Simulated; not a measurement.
## Field-gradient calculation of Ru2P

- system: Ru2P (Pnma, 12 atoms in the cell)
- method: DFT, PBE, dispersion d3bj, plane waves, PAW, Ueff = 3 eV on Ru d, no spin polarisation

The structure derives from a Materials Project entry. Figures and captions count atoms from 1; the log counts them from 0 in places.

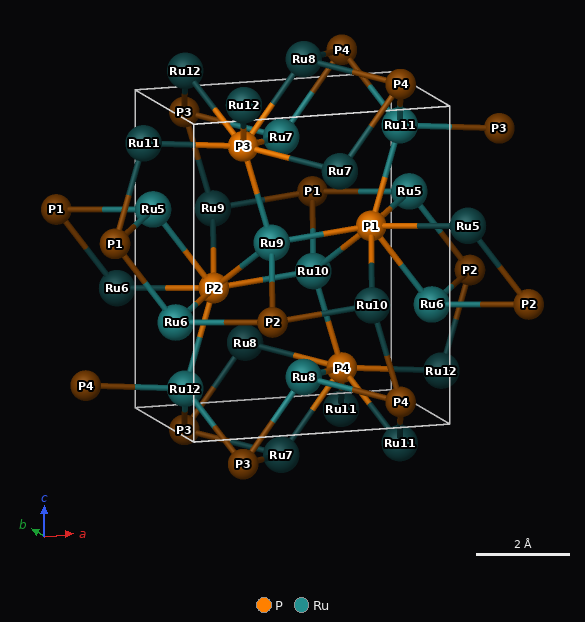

**Figure 1.** The structure as given in the input (ball-and-stick view of the cell of the calculation, seen slightly off an axis; neighbours outside the cell are drawn fainter; atoms are numbered from 1 in the order of the input). Near neighbours in the crystal (not all of them lie inside the picture): P has 7 Ru at 2.26 to 2.49 Å; Ru has 3 P at 2.29 to 2.49 Å; Ru has 4 P at 2.26 to 2.43 Å.

### The input
```yaml
crystal:
  lattice:
    - [5.84423685, 0.0, 0.0]
    - [0.0, 3.86569481, 0.0]
    - [0.0, 0.0, 6.99711164]
  atoms:
    - { symbol: P, position: [0.74987527, 0.25, 0.61072608] }
    - { symbol: P, position: [0.25012473, 0.75, 0.38927392] }
    - { symbol: P, position: [0.24987527, 0.25, 0.88927392] }
    - { symbol: P, position: [0.75012473, 0.75, 0.11072608] }
    - { symbol: Ru, position: [0.01317568, 0.75, 0.65008876] }
    - { symbol: Ru, position: [0.98682432, 0.25, 0.34991124] }
    - { symbol: Ru, position: [0.51317568, 0.75, 0.84991124] }
    - { symbol: Ru, position: [0.48682432, 0.25, 0.15008876] }
    - { symbol: Ru, position: [0.36144774, 0.25, 0.57928783] }
    - { symbol: Ru, position: [0.63855226, 0.75, 0.42071217] }
    - { symbol: Ru, position: [0.86144774, 0.25, 0.92071217] }
    - { symbol: Ru, position: [0.13855226, 0.75, 0.07928783] }
kpoints:
  mp_grid: { grid: [6, 9, 5] }
scf:
  occupations: { method: fermi_dirac, width: 0.05 }
  mixing: { preconditioner: resta }
hamiltonian:
  xc: pbe
  pseudopotentials: { kind: paw, frozen_core: stored }
  hubbard: { sites: [{ species: Ru, l: d, u_eff: 3.0 }], double_counting: fll }
  dispersion: d3bj
output:
  forces: true
  stress: true
  populations: true
  efg: { quadrupole_moments_barn: { Ru: 0.079 } }
```

Hardware: 1 thread of Intel Xeon (Sapphire Rapids), 64 GiB of memory available, shared host.

Launch command:
```bash
dft run input.yaml --threads 1 --pin off --max-ram 3072MiB --backend cpu --events-out ev --progress --plain --runs-dir out
```

### What the program printed
```
P: projections on atomic orbitals take those of the free atom [Ne] 3s2 3p3, of charge +0.00 (hamiltonian.pseudopotentials.projection_atoms); the dataset's partial waves leave at most 1.0e-7 of an orbital's norm unspanned inside its sphere
Ru: projections on atomic orbitals take those of the free atom [Ar 3d10] 4s2 4p6 4d7 5s1, of charge +0.00 (hamiltonian.pseudopotentials.projection_atoms); the dataset's partial waves leave at most 8.1e-6 of an orbital's norm unspanned inside its sphere
Ru: output.efg is read without spin–orbit coupling, which moves field gradients at and beside such atoms by some per cent and up to a factor of two; PAW files take it under magnetization.noncollinear and magnetization.spin_orbit
Engine: dft, x86_64-unknown-linux-gnu
Pseudopotentials: kind: paw
Pseudopotential: P, paw, valence charge 5, recommended cutoff 420 eV (normal), P.paw
Pseudopotential: Ru, paw, valence charge 16, recommended cutoff 420 eV (normal), Ru.paw
Functional definition: PBE
  parameter kappa = 0.804
  parameter beta = 0.06672455060314922
  exchange = pbe_x(kappa = kappa, mu = beta*pi^2/3)
  correlation = pbe_c(beta = beta)
Crystal: 12 atoms, lattice volume = 158.079 Å³
Basis set: ecut = 420 eV, 3117 PW (Γ), exchange–correlation on 80×54×96 points (8 copies of the dense FFT grid, shifted against one another)
Bands: 89, of which v1, the nominal top of the filled ones, is band 74 counted from 1 (73 counted from 0)
Symmetry: 8 space group operations
Space group: Pnma (ITA 62), of the structure as read, at distance tolerance 5.4e-5 Å
k-points: 60 of 270
Non-local potential: P, projectors of the file, l = 0: 2, l = 1: 2, l = 2: 2
Non-local potential: Ru, projectors of the file, l = 0: 3, l = 1: 2, l = 2: 2, l = 3: 1
PAW form: soft (Blöchl's): semilocal exchange-correlation on the pseudo side does not see the compensation charge
PAW one-centre angular grid: P, 110 points (default); XC on 64 Gauss nodes
PAW one-centre angular grid: Ru, 590 points (default); XC on 64 Gauss nodes
Initial density: superposition of atomic densities (chi_scale 0.1, normalization cell, long waves of neutral atoms under a Hubbard term (reshape's long-wave potential 0.00 eV rms, cloud 2.53 Å wide))
Initial wavefunctions: pseudopotential atomic-orbital guess
Functional: x = pbe(κ = 0.804, μ = 0.2195149727645171), c = pbe(β = 0.06672455060314922)
SCF iter   1: F=—  HF=-50045.205273 eV  |F-HF|=—  |Δ(HF+E_count)|=         —  Δρ=9.52e-2  dr2=1.62e1  ethr=3.10e-3  ⟨swp⟩=5.8  Hψ=18778  notcnv=0  defer=8
preconditioner: resta → none: no Penn estimate of ε∞ (the spectrum reads as a metal's), so the residual is mixed unfiltered; type scf.mixing.eps_inf to filter at a value of your own  [metal: Δε(μ)=0.001 eV  Ē_g=6.876 eV  σ=0.050 eV  W_gap=0.01  ℏωp=27.1 eV]
SCF iter   2: F=—  HF=-50045.075677 eV  |F-HF|=—  |Δ(HF+E_count)|=   1.30e-1  Δρ=9.37e-2  dr2=2.29e1  ethr=3.10e-3  ⟨swp⟩=3.1  Hψ=12051  notcnv=0  defer=120
SCF iter   3: F=—  HF=-50043.294424 eV  |F-HF|=—  |Δ(HF+E_count)|=    1.78e0  Δρ=7.37e-2  dr2=1.70e1  ethr=3.10e-3  ⟨swp⟩=3.0  Hψ=10745  notcnv=0  defer=164
SCF iter   4: F=—  HF=-50041.843447 eV  |F-HF|=—  |Δ(HF+E_count)|=    1.45e0  Δρ=2.29e-2  dr2=5.64e-1  ethr=3.10e-3  ⟨swp⟩=2.1  Hψ=7064  notcnv=0  defer=155
SCF iter   5: F=—  HF=-50041.928238 eV  |F-HF|=—  |Δ(HF+E_count)|=   8.48e-2  Δρ=6.33e-3  dr2=2.59e-2  ethr=3.81e-4  ⟨swp⟩=2.4  Hψ=7369  notcnv=0  defer=144
SCF iter   6: F=—  HF=-50041.944944 eV  |F-HF|=—  |Δ(HF+E_count)|=   1.67e-2  Δρ=2.23e-3  dr2=3.05e-3  ethr=1.75e-5  ⟨swp⟩=2.0  Hψ=7528  notcnv=0  defer=144
SCF iter   7: F=—  HF=-50041.947388 eV  |F-HF|=—  |Δ(HF+E_count)|=   2.44e-3  Δρ=1.01e-3  dr2=5.05e-4  ethr=2.06e-6  ⟨swp⟩=2.1  Hψ=8337  notcnv=0  defer=144
SCF iter   8: F=—  HF=-50041.948105 eV  |F-HF|=—  |Δ(HF+E_count)|=   7.17e-4  Δρ=2.79e-4  dr2=1.37e-4  ethr=3.41e-7  ⟨swp⟩=2.3  Hψ=9680  notcnv=0  defer=144
SCF iter   9: F=—  HF=-50041.948107 eV  |F-HF|=—  |Δ(HF+E_count)|=   2.05e-6  Δρ=9.01e-5  dr2=7.51e-6  ethr=9.24e-8  ⟨swp⟩=2.0  Hψ=7766  notcnv=0  defer=144
SCF iter  10: F=—  HF=-50041.948110 eV  |F-HF|=—  |Δ(HF+E_count)|=   2.59e-6  Δρ=3.29e-5  dr2=8.87e-7  ethr=5.07e-9  ⟨swp⟩=2.0  Hψ=7920  notcnv=0  defer=144
SCF iter  11: F=—  HF=-50041.948110 eV  |F-HF|=—  |Δ(HF+E_count)|=   6.10e-7  Δρ=2.00e-5  dr2=7.58e-7  ethr=6.00e-10  ⟨swp⟩=2.0  Hψ=7760  notcnv=0  defer=144
SCF iter  12: F=-50041.948110 eV  HF=-50041.948110 eV  |F-HF|=1.58e-8  |Δ(HF+E_count)|=   4.68e-8  Δρ=6.30e-6  dr2=4.29e-8  ethr=6.76e-11  ⟨swp⟩=9.1  Hψ=22674  notcnv=0
SCF 1 converged in 12 iterations: F = -50041.948110 eV  dr2 = 4.29e-8
  greatest PAW one-centre occupation: 0.998 electrons in one spin orbital (limit 2), on the Ru atom at site 7 (counted from 0), in its partial waves of l = 0
```

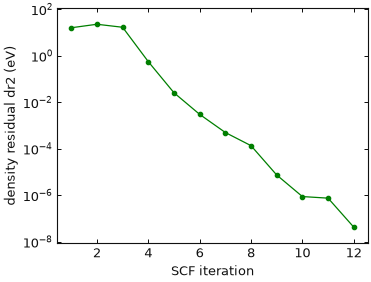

**Figure 2.** Convergence of the self-consistent field: density residual dr2 against the SCF iteration. The residual falls almost steadily, with no more than small rises.

```
SCF converged after 12 iterations
Free energy (F): -50041.948110 eV
Harris-Foulkes:  -50041.948110 eV  (|F-HF|=1.58e-8)
Internal energy: -50041.893488 eV  (E = F + TS)
E sigma→0 (E₀):  -50041.920799 eV
Entropy (-TS):   -0.054622 eV (-4.552 meV/atom)
Fermi energy:    20.011758 eV
--- Per-component energies (eV) ---
  E_band       = -578.457440
  E_kinetic    = 4449.215488
  E_local      = -12080.818499  (includes V_loc(G=0)·N_el)
  E_nonlocal   = 2892.212760
  E_hartree    = 4099.786246
  E_xc         = -1784.343147
  E_vxc        = -2175.915522  (∫ρ·V_xc dr)
  E_hubbard    = 22.039511  (on-site DFT+U / exact-exchange correction)
  E_vhub       = -45.759002  (the Hubbard potential's part of the band-sum identity)
  E_paw        = -29972.798886  (= ΣΔE_a)
  E_vpaw       = -1816.947487  (= ΣTr[D̂ρ^β])
  E_aug_tail   = -0.001382  (compensation charges beyond the density's cutoff)
  E_ewald      = -17659.927989
  E_disp       = -7.257590  (pairwise vdW)
  E_smearing   = -0.054622  (= −TS)
  E_closure    = -0.000000  (closes the sum)
  Σ components = -50041.948110   (vs F -50041.948110, Δ=0.00e0)
--- Forces (eV/Å), atoms counted from 1 ---
  atom   1  P     -0.02747133     0.00000000     0.04980857
  atom   2  P      0.02747133     0.00000000    -0.04980857
  atom   3  P     -0.02747133     0.00000000    -0.04980857
  atom   4  P      0.02747133     0.00000000     0.04980857
  atom   5  Ru     0.09510023    -0.00000000     0.13843180
  atom   6  Ru    -0.09510023    -0.00000000    -0.13843180
  atom   7  Ru     0.09510023    -0.00000000    -0.13843180
  atom   8  Ru    -0.09510023    -0.00000000     0.13843180
  atom   9  Ru     0.02245379     0.00000000    -0.13115726
  atom  10  Ru    -0.02245379     0.00000000     0.13115726
  atom  11  Ru     0.02245379     0.00000000     0.13115726
  atom  12  Ru    -0.02245379     0.00000000    -0.13115726
  max |Σ_I F_I| component: 2.78e-17 eV/Å
--- Stress (GPa, compression-positive) ---
       -5.256570       0.000000       0.000000
        0.000000      -6.144032       0.000000
        0.000000       0.000000      -5.089671
  P = ⅓ Tr σ = -5.4968 GPa (-54.968 kbar)
--- PAW observables at the nuclei: V_zz in 10²¹ V/m², potentials from the cell's mean, atoms counted from 1 ---
  atom   1  P  V_zz =    +2.834502   η = 0.4234   by run symmetry: allowed
            electrostatic potential = -1505.818287 V   contact ρ = none
  atom   2  P  V_zz =    +2.834502   η = 0.4234   by run symmetry: allowed
            electrostatic potential = -1505.818287 V   contact ρ = none
  atom   3  P  V_zz =    +2.834502   η = 0.4234   by run symmetry: allowed
            electrostatic potential = -1505.818287 V   contact ρ = none
  atom   4  P  V_zz =    +2.834502   η = 0.4234   by run symmetry: allowed
            electrostatic potential = -1505.818287 V   contact ρ = none
  atom   5  Ru V_zz =    -4.683862   η = 0.8146   by run symmetry: allowed   C_q = -8.9472 MHz
            electrostatic potential = -6802.768212 V   contact ρ = none
  atom   6  Ru V_zz =    -4.683862   η = 0.8146   by run symmetry: allowed   C_q = -8.9472 MHz
            electrostatic potential = -6802.768212 V   contact ρ = none
  atom   7  Ru V_zz =    -4.683862   η = 0.8146   by run symmetry: allowed   C_q = -8.9472 MHz
            electrostatic potential = -6802.768212 V   contact ρ = none
  atom   8  Ru V_zz =    -4.683862   η = 0.8146   by run symmetry: allowed   C_q = -8.9472 MHz
            electrostatic potential = -6802.768212 V   contact ρ = none
  atom   9  Ru V_zz =    -1.989650   η = 0.3564   by run symmetry: allowed   C_q = -3.8007 MHz
            electrostatic potential = -6802.912893 V   contact ρ = none
  atom  10  Ru V_zz =    -1.989650   η = 0.3564   by run symmetry: allowed   C_q = -3.8007 MHz
            electrostatic potential = -6802.912893 V   contact ρ = none
  atom  11  Ru V_zz =    -1.989650   η = 0.3564   by run symmetry: allowed   C_q = -3.8007 MHz
            electrostatic potential = -6802.912893 V   contact ρ = none
  atom  12  Ru V_zz =    -1.989650   η = 0.3564   by run symmetry: allowed   C_q = -3.8007 MHz
            electrostatic potential = -6802.912893 V   contact ρ = none
--- Band table (eV; the first three rows and the last of 60) ---
  k-point 0: bands = ["-52.0983", "-52.0761", "-52.0353", "-52.0311", "-52.0181", "-51.9964", "-51.9916", "-51.9876", "-22.3456", "-22.3447", "-22.3379", "-22.3343", "-22.3084", "-22.2547", "-22.2356", "-22.2199", "-22.1858", "-22.1419", "-22.1313", "-22.1194", "-22.1041", "-22.0881", "-22.0123", "-22.0030", "-21.9991", "-21.9917", "-21.9909", "-21.9730", "-21.9649", "-21.9046", "-21.8744", "-21.8619", "6.8211", "7.9603", "8.2333", "8.2898", "12.9754", "13.1117", "13.2154", "13.5781", "13.7359", "13.7716", "13.8840", "13.9068", "14.0223", "14.5849", "14.7918", "15.3263", "15.4987", "15.7429", "16.1541", "16.1726", "16.3042", "16.4962", "16.8908", "17.0415", "17.0599", "17.2889", "17.3897", "17.3916", "17.4602", "17.4823", "17.7383", "17.8300", "18.0821", "18.2175", "18.3594", "18.5235", "18.9057", "19.4400", "19.6883", "19.6916", "19.6948", "20.0279", "20.1592", "20.2552", "20.3171", "20.5547", "20.8446", "21.2710", "21.4059", "22.0657", "22.0829", "23.8869", "24.0657", "24.1119", "24.1736", "24.3838", "25.0356"]
  k-point 1: bands = ["-52.0963", "-52.0784", "-52.0357", "-52.0319", "-52.0151", "-51.9981", "-51.9911", "-51.9878", "-22.3553", "-22.3474", "-22.3371", "-22.3325", "-22.3005", "-22.2456", "-22.2340", "-22.2167", "-22.2060", "-22.1672", "-22.1228", "-22.0982", "-22.0841", "-22.0745", "-22.0413", "-22.0149", "-22.0139", "-21.9822", "-21.9762", "-21.9653", "-21.9596", "-21.9031", "-21.8804", "-21.8687", "6.9155", "7.8319", "8.2451", "8.2893", "13.0508", "13.1357", "13.1762", "13.4984", "13.6637", "13.6993", "13.7388", "14.0176", "14.1437", "14.8237", "15.0625", "15.3110", "15.4097", "15.7270", "15.8221", "16.0687", "16.3920", "16.4421", "16.6095", "16.7635", "17.1641", "17.3456", "17.4241", "17.4929", "17.5091", "17.5714", "17.6752", "17.7417", "18.3554", "18.3624", "18.5697", "18.5807", "18.7909", "19.4040", "19.4675", "19.5155", "19.7459", "20.0774", "20.0790", "20.3686", "20.4275", "20.7358", "20.9415", "21.1023", "21.7627", "21.7949", "22.0897", "23.5685", "24.1513", "24.2100", "24.3621", "24.5872", "24.7306"]
  k-point 2: bands = ["-52.0911", "-52.0843", "-52.0354", "-52.0338", "-52.0088", "-52.0026", "-51.9898", "-51.9885", "-22.3611", "-22.3582", "-22.3343", "-22.3334", "-22.2778", "-22.2437", "-22.2328", "-22.2309", "-22.2068", "-22.1895", "-22.1071", "-22.0781", "-22.0709", "-22.0641", "-22.0365", "-22.0352", "-22.0261", "-22.0027", "-21.9689", "-21.9665", "-21.9250", "-21.8977", "-21.8968", "-21.8838", "7.1742", "7.5215", "8.2674", "8.2838", "13.0275", "13.0397", "13.4121", "13.4741", "13.5610", "13.6717", "13.6848", "13.8609", "14.6181", "14.9670", "15.1197", "15.1972", "15.6386", "15.6766", "15.7535", "15.8676", "15.9303", "16.3474", "16.7085", "16.7931", "16.9782", "17.0243", "17.3094", "17.3492", "17.5874", "17.7964", "17.8618", "17.8922", "18.3165", "18.6328", "18.6593", "18.6646", "19.0050", "19.3608", "19.5459", "19.5587", "19.6805", "19.8560", "20.2027", "20.4348", "20.4686", "20.6179", "20.6662", "21.0954", "21.9822", "22.3068", "22.3173", "22.8618", "24.2156", "24.2892", "24.3294", "24.3655", "24.8171"]
  k-point 59: bands = ["-52.0591", "-52.0591", "-52.0543", "-52.0543", "-52.0040", "-52.0040", "-52.0023", "-52.0023", "-22.3630", "-22.3630", "-22.3501", "-22.3501", "-22.3021", "-22.3021", "-22.2850", "-22.2850", "-22.1833", "-22.1833", "-22.1513", "-22.1513", "-22.0542", "-22.0542", "-22.0261", "-22.0261", "-21.9566", "-21.9566", "-21.9471", "-21.9471", "-21.8984", "-21.8984", "-21.8849", "-21.8849", "8.1578", "8.1578", "8.1892", "8.1892", "13.0021", "13.0021", "13.1210", "13.1210", "14.2113", "14.2113", "14.2999", "14.2999", "14.9365", "14.9365", "14.9907", "14.9907", "16.2002", "16.2002", "16.2596", "16.2596", "16.3995", "16.3995", "16.5020", "16.5020", "16.9061", "16.9061", "16.9220", "16.9220", "17.5507", "17.5507", "17.6455", "17.6455", "18.1217", "18.1217", "18.2103", "18.2103", "18.5887", "18.5887", "18.7503", "18.7503", "19.9451", "19.9451", "20.0650", "20.0650", "20.5532", "20.5532", "20.6112", "20.6112", "22.6839", "22.6839", "23.1048", "23.1048", "23.5464", "23.5464", "23.8490", "23.8490", "25.8181"]
Occupation matrices written to [file]
--- Löwdin populations: 12 sites ---
  site symbol       q [e]
     0      P      4.6567
     1      P      4.6567
     2      P      4.6567
     3      P      4.6567
     4     Ru     15.9860
     5     Ru     15.9860
     6     Ru     15.9860
     7     Ru     15.9860
     8     Ru     16.0285
     9     Ru     16.0285
    10     Ru     16.0285
    11     Ru     16.0285
  spilling = 0.008884 (of n_electrons = 148.000000)
```

### File populations.tsv
```
# site	symbol	l	j	q
# orbitals = lowdin
# n_electrons = 148.000000
# spilling = 0.008884
# projection_atom_P: [Ne] 3s2 3p3
# projection_atom_Ru: [Ar 3d10] 4s2 4p6 4d7 5s1
0	P	0_3S	-	1.359161
0	P	1_3P	-	3.297566
1	P	0_3S	-	1.359161
1	P	1_3P	-	3.297566
2	P	0_3S	-	1.359161
2	P	1_3P	-	3.297566
3	P	0_3S	-	1.359161
3	P	1_3P	-	3.297566
4	Ru	0_4S	-	1.961751
4	Ru	0_5S	-	0.545685
4	Ru	1_4P	-	5.990816
4	Ru	2_4D	-	7.487772
5	Ru	0_4S	-	1.961751
5	Ru	0_5S	-	0.545685
5	Ru	1_4P	-	5.990816
5	Ru	2_4D	-	7.487772
6	Ru	0_4S	-	1.961751
6	Ru	0_5S	-	0.545685
6	Ru	1_4P	-	5.990816
6	Ru	2_4D	-	7.487772
7	Ru	0_4S	-	1.961751
7	Ru	0_5S	-	0.545685
7	Ru	1_4P	-	5.990816
7	Ru	2_4D	-	7.487772
8	Ru	0_4S	-	1.952023
8	Ru	0_5S	-	0.572739
8	Ru	1_4P	-	5.988377
8	Ru	2_4D	-	7.515385
9	Ru	0_4S	-	1.952023
9	Ru	0_5S	-	0.572739
9	Ru	1_4P	-	5.988377
9	Ru	2_4D	-	7.515385
10	Ru	0_4S	-	1.952023
10	Ru	0_5S	-	0.572739
10	Ru	1_4P	-	5.988377
10	Ru	2_4D	-	7.515385
11	Ru	0_4S	-	1.952023
11	Ru	0_5S	-	0.572739
11	Ru	1_4P	-	5.988377
11	Ru	2_4D	-	7.515385
```

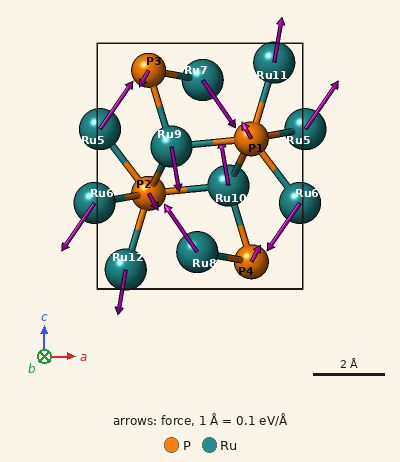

**Figure 3.** Forces on the atoms as pink arrows (ball-and-stick view of the cell of the calculation, along the b axis; atoms are numbered from 1 in the order of the input). The largest act on Ru5, Ru6, Ru7, Ru8 (0.17 eV/Å); Ru9, Ru10, Ru11, Ru12 (0.13 eV/Å); all 4 P atoms (0.06 eV/Å). The geometry is not a stationary point of this energy.

### Key numbers

```json
{"quantity": "outcome", "value": "converged"}
{"quantity": "space group (tolerance 0.01 Å)", "value": "Pnma (62)"}
{"quantity": "electrons treated", "value": "148"}
{"quantity": "free energy", "value": "−50041.9481 eV"}
{"quantity": "Fermi energy", "value": "20.012 eV"}
{"quantity": "pressure", "value": "−5.50 GPa"}
{"quantity": "field gradient V_zz (10²¹ V/m²)", "value": "P 2.83, P 2.83, P 2.83, P 2.83, Ru −4.68, Ru −4.68, Ru −4.68, Ru −4.68 (the first 8 of 12 sites)"}
{"quantity": "largest force (length of the vector), held atoms and coordinates included", "value": "0.168 eV/Å"}
{"quantity": "wall time", "value": "68 s"}
{"quantity": "peak memory", "value": "1.3 GiB"}
```

Settings chosen away from the usual ones: hamiltonian.hubbard = {"sites": [{"species": "Ru", "l": "d", "u_eff": 3.0}], "double_counting": "fll"}, scf.mixing.preconditioner = "resta", hamiltonian.dispersion = "d3bj". Warnings of the run: the field gradients leave out spin–orbit coupling. The cell is under a tension of 5.5 GPa at this level, so it is not at its equilibrium volume.
